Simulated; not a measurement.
System: Ba2CoWO6, space group Fm-3m.

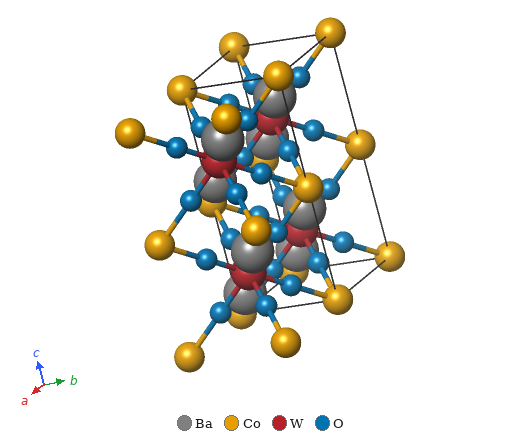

The structure (barium grey, cobalt orange, tungsten red, oxygen blue). Bonds to atoms that aren't drawn are left out. 2×1×1 cells are drawn. Some periodic images of atoms are drawn too.

```
Ba Co W O
1.0
     0.00000    4.05399    4.05399
     4.05399    0.00000    4.05399
     8.10799    8.10799    0.00000
Ba Co W O
4 2 2 12
Direct
  0.25000 0.25000 0.12500
  0.25000 0.25000 0.62500
  0.75000 0.75000 0.37500
  0.75000 0.75000 0.87500
  0.00000 0.00000 0.00000
  0.00000 0.00000 0.50000
  0.50000 0.50000 0.25000
  0.50000 0.50000 0.75000
  0.73750 0.26250 0.13125
  0.73750 0.26250 0.63125
  0.26250 0.73750 0.13125
  0.26250 0.73750 0.63125
  0.26250 0.73750 0.36875
  0.26250 0.73750 0.86875
  0.73750 0.26250 0.36875
  0.73750 0.26250 0.86875
  0.26250 0.26250 0.36875
  0.26250 0.26250 0.86875
  0.73750 0.73750 0.13125
  0.73750 0.73750 0.63125
```

Method: PBE with U = 3.5 eV on Co d; plane-wave spin-polarised DFT, collinear, default PAW files, self-consistent single point. Settings: cutoff 420 eV, 6×6×3 k-mesh, Fermi-Dirac occupations, smearing width 0.05 eV, search for lower states off, initial order antiferro q=(0,0,1/2) +-, supercell matrix ([1, 0, 0], [0, 1, 0], [0, 0, 2]), start orbitals matrices of the lowest run so far, starting moments on Co, summing to 0 μB. Functional: PBE with U = 3.5 eV on Co d. The cell is a database entry; whether it is the phase that this substance takes at low temperature was not checked, so the results belong to this structure alone. The program's own search for lower states was off in the run that this rests on.

**Question.** Give the site moment at this level of theory.

Opposed moments of equal size cancel, so the cell has no net moment. Symmetry leaves 4 kinds of site among the 20 atoms, and equivalent atoms carry values of equal size. Of the site moment by atom, the largest in size is 2.60 μB, on Co5.

Site moment by atom:

| atom | site moment (μB) |
| --- | --- |
| Ba1 | 0.00 |
| Ba2 | 0.00 |
| Ba3 | 0.00 |
| Ba4 | 0.00 |
| Co5 | 2.60 |
| Co6 | -2.60 |
| W7 | 0.00 |
| W8 | 0.00 |
| O9 | 0.03 |
| O10 | -0.03 |
| O11 | 0.03 |
| O12 | -0.03 |
| O13 | -0.03 |
| O14 | 0.03 |
| O15 | -0.03 |
| O16 | 0.03 |
| O17 | -0.03 |
| O18 | 0.03 |
| O19 | 0.03 |
| O20 | -0.03 |

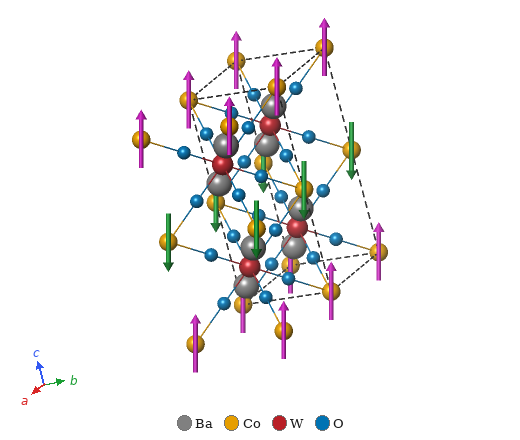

Site moment as arrows, the longest 2.60 μB. Up and down stand for the sign. Arrows give size and sign along the axis of quantisation, drawn up and down the page. The two directions have two colours.

The run (SCF, PBE+U, spin-polarised, Ba2CoWO6, 20 atoms, k-mesh 6×6×3, cutoff 420 eV) took 49 s on 4 threads of Arm Neoverse V1, shared host.

[Logs and program files are shortened in this print: banners, set-up blocks, solver, clock and traceback lines can be left out without a mark of their own.]

[Logs are printed without paths, hosts, clocks, repeated set-up lines and the standing remarks that a program may print on its own settings, such as how far it seeks lower states.]

[Hosts, paths, dates, database ids (printed as entryN), source tags and the programs' standing remarks are cut or masked in the printed files.]

[Where a cell is said to come from a database of computed structures, the database is the Materials Project.]
